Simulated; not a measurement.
# Charge state −2 of O_i (void) in BP (F-43m), part 2 of 2

How does the lattice of BP (F-43m) respond to O_i (void) at charge −2, and which states lie at the filling edge? The model is a cell of 54 host atoms with 1 O put in.

Plane-wave PAW DFT, r2SCAN; relaxation and single points of a defect supercell at fixed charge in a uniform background.

So far: The structure; Geometry, r2SCAN.

### 2. Geometry, r2SCAN (continued)

Level of this step: plane-wave PAW DFT, r2SCAN; relaxation of all atoms of a defect supercell at fixed charge in a uniform background; PAW set soft_1.

Relaxation path (22 of 27):

```tsv
step	energy less that of the first step (eV)	largest force component (eV/Å)
1	0.0000	1.9257
2	-1.1841	0.9740
3	-1.5334	0.4208
5	-1.6649	0.8059
6	-1.8413	0.8160
7	-1.9616	0.3409
8	-2.0007	0.1298
10	-2.0067	0.1080
11	-2.0137	0.2334
12	-2.0386	0.5827
13	-2.1475	0.5427
15	-2.3662	0.3356
16	-2.3834	0.3174
17	-2.4317	0.5531
18	-2.8868	1.2148
20	-3.6099	2.1890
21	-4.5607	2.4714
22	-5.3016	0.9311
23	-5.5074	0.7749
25	-5.5363	0.1262
26	-5.5391	0.0425
27	-5.5398	0.0187
```

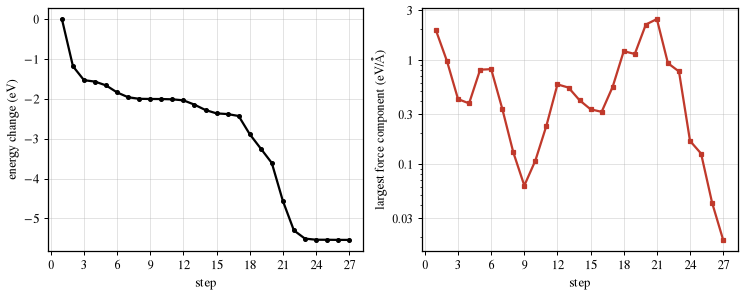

Energy and largest force along the relaxation.

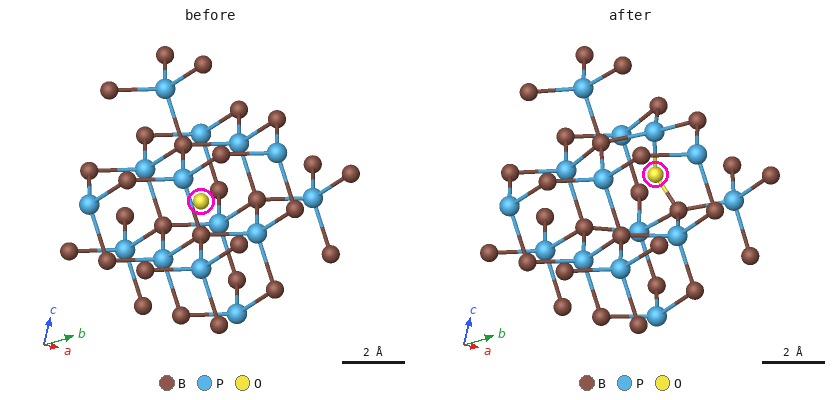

Before and after: the atoms that start within 5 Å of the centre. O55, which moves most, is ringed if it is among them.

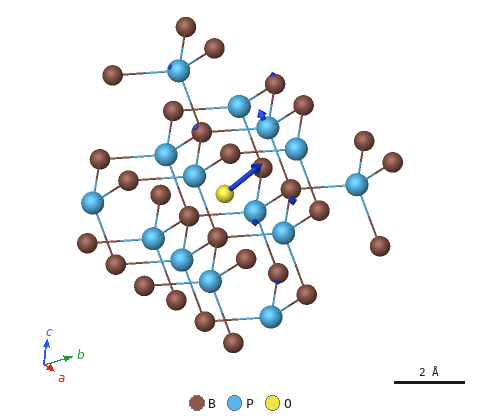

Displacements in the relaxation from the typed sites near the centre, scaled, the mean shift taken out; the longest in the cell stands for 1.67 Å.

The atoms that moved most (Å, from the sites as typed, ahead of the random displacement, the mean shift of all atoms taken out):

```tsv
atom	dx	dy	dz	length
O55	1.457	-0.816	0.123	1.674
P24	0.227	0.265	-0.277	0.446
B47	-0.241	-0.202	0.137	0.343
P22	-0.187	-0.144	0.066	0.245
B45	-0.134	-0.092	0.031	0.165
B37	0.019	0.140	-0.081	0.163
B25	0.107	0.064	-0.091	0.154
P32	-0.015	0.074	-0.067	0.101
```

The largest force component ends at 0.0187 eV/Å, within the tolerance of 0.02 eV/Å. The energy fell by 5.54 eV, counted from the randomly displaced start.

Neighbours of O55 at the end:

```tsv
atom	distance (Å)
B47	1.381
P24	1.551
P22	2.292
B25	2.469
B37	2.500
P28	2.744
P40	2.772
P6	2.862
B29	2.864
P36	2.895
B41	2.900
```

Among the bonds that opened: P24–B47 1.96 to 2.74 Å.

Among the atoms that came to bonding distance: P24–O55 1.55 Å (from 2.27); B47–O55 1.38 Å (from 1.96).

### 3. Single point

This run also reports how far each state near the gap is spread.

Input file qm2.point/input.yaml:

```yaml
crystal:
  checkpoint: "../qm2.relax.run"
  host: checkpoint
total_charge: -2
basis:
  ecutwfc: 500
  xc_grid: 2
hamiltonian:
  xc: r2scan
  pseudopotentials: { kind: paw, paw: { folder: soft_1 } }
kpoints:
  mp_grid: { grid: [2, 2, 2], shift: [0.5, 0.5, 0.5] }
scf:
  occupations: { method: fixed }
  max_iter: 100
output:
  forces: true
  eigenvalues: true
  charged_corrections:
    epsilon: 9.31
    static_epsilon: 9.42
    defect_position: [0.75, 0.083333, 0.75]
  eigenstates: { localisation: true }
  populations: true
  band_densities: [{ bands: [v1, v1] }, { bands: [c1, c1] }]
  write_density: true
  write_potential: true
  volumetric_format: npy
checkpoint:
  read: "../qm2.relax.run"
  write: "../qm2.point.run"
  compress: false
  write_wavefunctions: false
  write_every: 100000
```

Command:

```sh
dft run input.yaml --threads 4 --pin off --max-ram 7536MiB --backend cpu --events-out ev --progress --plain --runs-dir out
```

Numbers of over 12 decimals in the logs are rounded to 6 here.

The log of the run:

```text
[...]
crystal.checkpoint: the structure is that of <dir>, a `relax` run, at its step 27: its result, under r2scan at a charge of -2 e; 55 atoms read, 0 with a starting moment; crystal.structure_sha256 for this input is
[...]
Crystal: 55 atoms, lattice volume = 630.129 Å³
Basis set: ecut = 500 eV, 16049 PW (Γ), exchange–correlation on 144×144×144 points (8 copies of the dense FFT grid, shifted against one another)
Bands: 167, of which v1, the nominal top of the filled ones, is band 112 counted from 1 (111 counted from 0)
Symmetry: 1 space group operations
[...]
k-points: 4 of 8 (time reversal used)
[...]
Stability of the state it starts from, as read at its close in the unpolarized treatment: not read negative (Ritz values of 1 − χ₀K, real part plus size of imaginary part, from 1.0 to 1.9, by its mixing steps under no symmetry)
[...]
SCF iter   1: F=—  HF=-25294.328426 eV  |F-HF|=—  |Δ(HF+E_count)|=         —  Δρ=1.19e-6  dr2=6.09e-9  dr2_τ=3.38e-10  ethr=8.61e-12  ⟨swp⟩=3.0  Hψ=1571  notcnv=0
[...]
SCF iter   2: F=-25294.328426 eV  HF=-25294.328426 eV  |F-HF|=1.52e-9  |Δ(HF+E_count)|=   2.66e-9  Δρ=7.28e-7  dr2=2.50e-9  dr2_τ=8.19e-11  ethr=2.72e-12  ⟨swp⟩=8.0  Hψ=3105  notcnv=0
SCF 1 converged in 2 iterations: F = -25294.328426 eV  dr2 = 2.50e-9
[...]
SCF converged after 2 iterations
Free energy (F): -25294.328426 eV
[...]
Internal energy: -25294.328426 eV  (E = F + TS)
E sigma→0 (E₀):  -25294.328426 eV
Fermi energy:    11.099538 eV
[...]
--- Forces (eV/Å), atoms counted from 1 ---
  atom   1  B     -0.00033791    -0.00045110     0.00173065
  atom   2  P     -0.00163619     0.00093082     0.00396029
  [... 2 atoms left out ...]
  atom   5  B     -0.00344199     0.00139881     0.00055251
  [... 16 atoms left out ...]
  atom  22  P      0.00517558     0.00425064    -0.00128679
  [... 13 atoms left out ...]
  atom  36  P     -0.00022551     0.00193163     0.00287300
  atom  37  B     -0.00023988     0.00639500    -0.00465950
  [... 2 atoms left out ...]
  atom  40  P      0.00946398    -0.00258306    -0.00912675
  atom  41  B     -0.00315407    -0.00248253    -0.00353986
  [... 5 atoms left out ...]
  atom  47  B      0.00625194     0.00648289    -0.00663666
  [... 4 atoms left out ...]
  atom  52  P      0.00459923    -0.00036412     0.00031021
  [... 1 atom left out ...]
  atom  54  P      0.00294865    -0.00436577    -0.00124005
  atom  55  O     -0.01545518    -0.01097856     0.01881146
  max |Σ_I F_I| component: 4.16e-3 eV/Å
--- Charged-cell corrections in eV (Makov–Payne, q = -2.000 e, ε = 9.310 of the electrons, 9.420 with the ions) ---
[...]
E_corr1          = +1.042146  (monopole, q²α_M/2εL)
  F Makov-Payne    = n/a  (the rows are of the electrons' constant alone; dft place-levels tells what screens the charge)
[...]
--- Band table (eV) ---
[...]
[... further k-points left out ...]
--- Löwdin populations: 55 sites ---
  site symbol       q [e]
     0      B      3.6746
     1      P      4.2984
  [... 2 atoms left out ...]
     4      B      3.6628
  [... 16 atoms left out ...]
    21      P      4.2824
  [... 13 atoms left out ...]
    35      P      4.3288
    36      B      3.6977
  [... 2 atoms left out ...]
    39      P      4.3506
    40      B      3.6535
  [... 5 atoms left out ...]
    46      B      3.3090
  [... 4 atoms left out ...]
    51      P      4.3236
  [... 1 atom left out ...]
    53      P      4.3205
    54      O      6.5997
  spilling = 0.010019 (of n_electrons = 224.000000)
--- Band densities, each state counted as filled ---
  window                                       electrons  max residual (eV)  cut levels
  bands: [v1, v1]                               2.000000             3.5e-9           0
  bands: [c1, c1]                               2.000000             2.0e-5           0
```

Elapsed: 29 s, on 4 threads of Arm Neoverse V1, shared host; peak memory 2.6 GiB.

States next to the filling edge at the first k-point, on the run's own zero (eigenstates.tsv). The participation number counts the atoms that a state is spread over, of 55; bands count from 0.

```tsv
spin	band	energy (eV)	occupation	participation	largest share on	share
both	106	8.075	2.00	50.1	B45	0.03
both	107	8.135	2.00	47.5	O55	0.04
both	108	8.372	2.00	45.9	P22	0.05
both	109	8.938	2.00	51.4	B23	0.03
both	110	9.024	2.00	53.3	B29	0.02
both	111	10.970	2.00	44.7	P24	0.07
both	112	11.153	0.00	51.3	P44	0.03
both	113	11.157	0.00	51.4	P8	0.03
both	114	11.345	0.00	45.9	P24	0.05
both	115	11.464	0.00	44.7	P10	0.03
both	116	11.495	0.00	47.6	B15	0.03
```

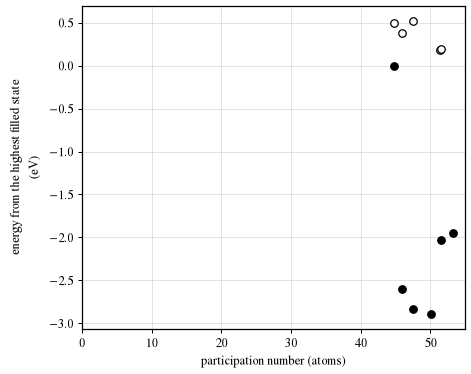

States next to the filling edge at the first k-point: energy against spread. Filled marks are occupied, open marks empty.

Under r2SCAN at the first k-point of a 2×2×2 shifted mesh, the highest filled state is spread over 45 of 55 atoms, and the lowest empty one, 0.18 eV above it, is spread over 51 of 55 atoms.

Löwdin populations of the atoms near the centre, and their excess over far atoms of the same element, which can also hold differences between inequivalent host sites (the log counts sites from 0):

```tsv
atom	distance from the centre (Å)	electrons	excess
O55	1.68	6.600	-
B41	1.96	3.653	-0.018
B5	1.96	3.663	-0.008
B47	2.05	3.309	-0.362
B37	2.10	3.698	0.026
P36	2.23	4.329	0.009
P54	2.29	4.320	0.000
P52	2.29	4.324	0.003
```

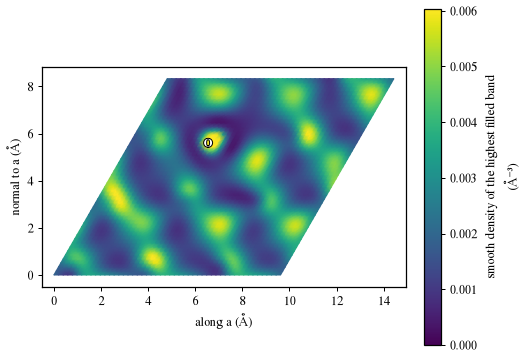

Smooth density of the highest filled band in the ab plane at fractional z = 0.750, through the centre, with atoms of O within 0.45 Å of it.

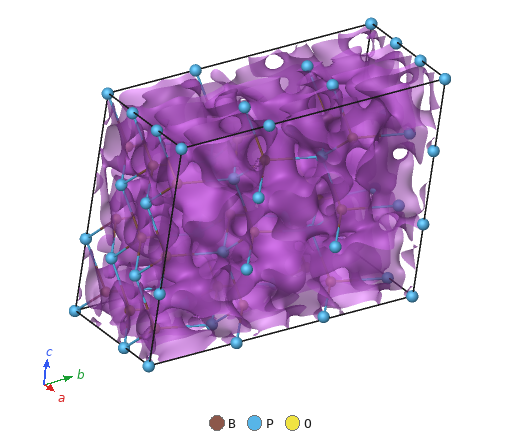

Surface of smooth density of the highest filled band = 0.0029 Å⁻³, which holds about 70 % of the integral of its size. Bonds to atoms that aren't drawn are left out.

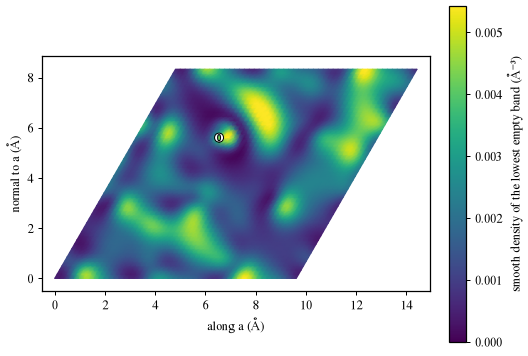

Smooth density of the lowest empty band in the ab plane at fractional z = 0.750, through the centre, with atoms of O within 0.45 Å of it.

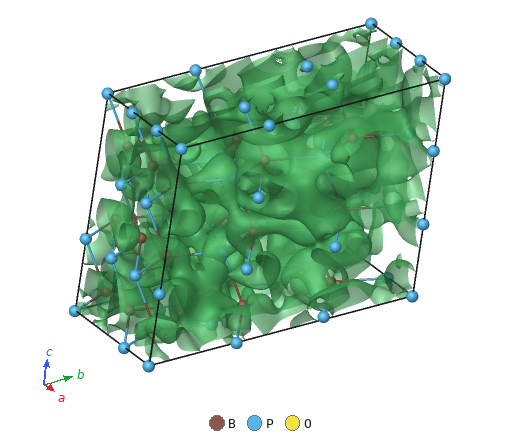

Surface of smooth density of the lowest empty band = 0.0027 Å⁻³, which holds about 70 % of the integral of its size. Bonds to atoms that aren't drawn are left out.

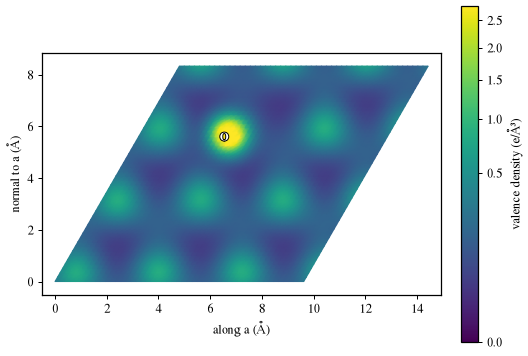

Valence density in the ab plane at fractional z = 0.750, through the centre, with atoms of O within 0.45 Å of it. It is the smooth field of the valence electrons, not physical close to the nuclei. The colour scale is stretched toward low values.

From the caveats of place-levels on the r2SCAN run of this state at a 2×2×2 shifted mesh, each cut to its opening words:

- charge −2: it parts from the run at its places by a charge that spreads by about 3 Å along one vector (1.4 Å or more is wide), by its potential at epsilon 9.31, taken for [...]
- charge −2: a band-filling correction moves a carrier to the host's band edge, which changes its energy by -1.215 eV
- charge −2: its alignment with the host at atomic sites is doubtful: the mean over the far sites moves by -0.0548 eV from their farther parts to their nearer, more than [...]
- charge −2: its displacements don't fall off away from the defect: farther atoms stand 0.02 Å off the host's places

### 4. What came out

```json
{"charge": "−2", "total moment": "none, the run has no spin polarisation", "energy gained in the first finished relaxation of this state as set up": "5.54 eV, from the start as set up", "largest displacement from the places given at the start": "1.67 Å", "neighbours of O55": "B 1.38, P 1.55, P 2.29, B 2.47, B 2.50, P 2.74, P 2.77 Å", "highest filled state at the first k-point": "spread over 45 of 55 atoms", "lowest empty state at the first k-point": "0.18 eV above it, spread over 51 of 55 atoms"}
```

In words: At charge −2 the cell relaxes by 5.54 eV from its start (a figure that depends in part on that start) in its first finished relaxation; after the last one (r2SCAN) atoms stand up to 1.67 Å from the places given at the start; at the first k-point the highest filled state is spread over 45 of 55 atoms and the lowest empty one lies 0.18 eV above it. place-levels (r2SCAN) holds charge −2 at 0 μB (lowest) and 2 μB (0.40 eV over the lowest), and puts (−1/−2) at 1.45 eV (with band filling) (no change of the lowest state) above the valence top, with a gap of 1.41 eV. The energy fell by 5.540 eV from the randomly displaced start; against the sites as typed, O55 ends farthest off, by 1.67 Å, once the mean shift is taken out. O55 ends 1.68 Å from where it was put, so the defect's name tells the start alone. Against a neutral run at the same places, place-levels reads the difference in charge as wide (2.98 Å where it is widest against the cell, wide from 1.36 Å); the carrier so read can be that of either run. Under r2SCAN at a 2×2×2 shifted mesh, the place-levels run that reads this state adds a band-filling term of -1.22 eV, which it does where it finds carriers beyond a band edge of the host. What this leaves open: r2SCAN makes the gap too small and tends to spread out bound carriers.

[Logs are printed without paths, hosts, clocks, repeated set-up lines and the standing remarks that a program may print on its own settings, such as how far it seeks lower states.]

[Hosts, paths, dates, database ids (printed as entryN), source tags and the programs' standing remarks are cut or masked in the printed files.]

[A defect's name tells the site on which it was built; relaxed atoms can leave that site.]

[For some hosts the program warned that the k-mesh of the response run may be too coarse for force constants and the static dielectric constant; such warnings are not shown here.]
